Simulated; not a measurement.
# Bands of BiClO along high-symmetry lines

BiClO (space group P4/nmm, No. 129), a = 3.886 Å and c = 7.349 Å. The bands below were computed with LDA (a plane-wave cutoff of 420 eV and 6 × 6 × 4 k-points). Dots are the computed points. Zero is the top of the valence band.

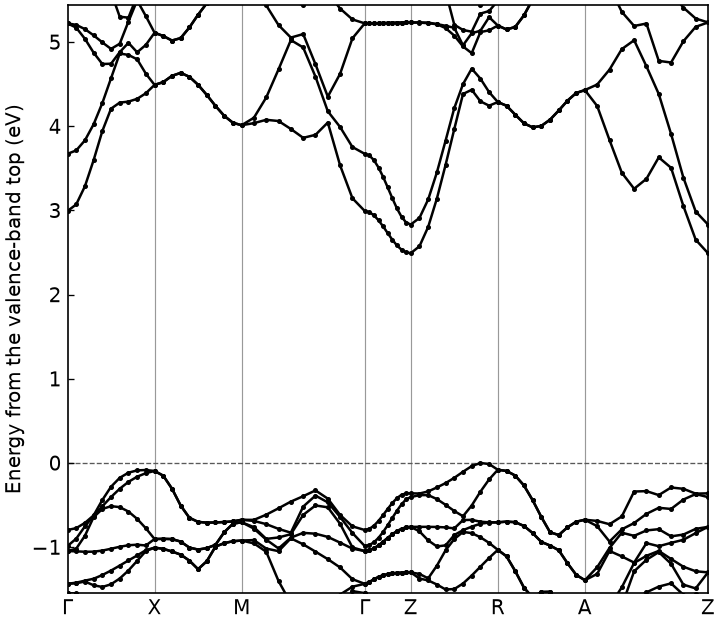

**Where on the path is the highest filled state?** Between R and Z (about 20 % of the way from R).

**Where is the bottom of the conduction band?** At Z.

**Is the gap on this path direct, and how large is it?** Indirect, 2.49 eV; the smallest vertical gap is 2.85 eV.

Gaps from LDA tend to fall short of measured ones, often by a third or more. The run leaves out spin–orbit coupling, which for Bi splits and shifts bands noticeably.

Run time: 5.5 s on 1 × NVIDIA H100 80GB HBM3 (shared by up to 6 runs) with 3 threads of AMD EPYC 7R13 (Zen 3), shared host (SCF and bands, LDA, BiClO, 6 atoms, k-mesh 6×6×4, cutoff 420 eV).
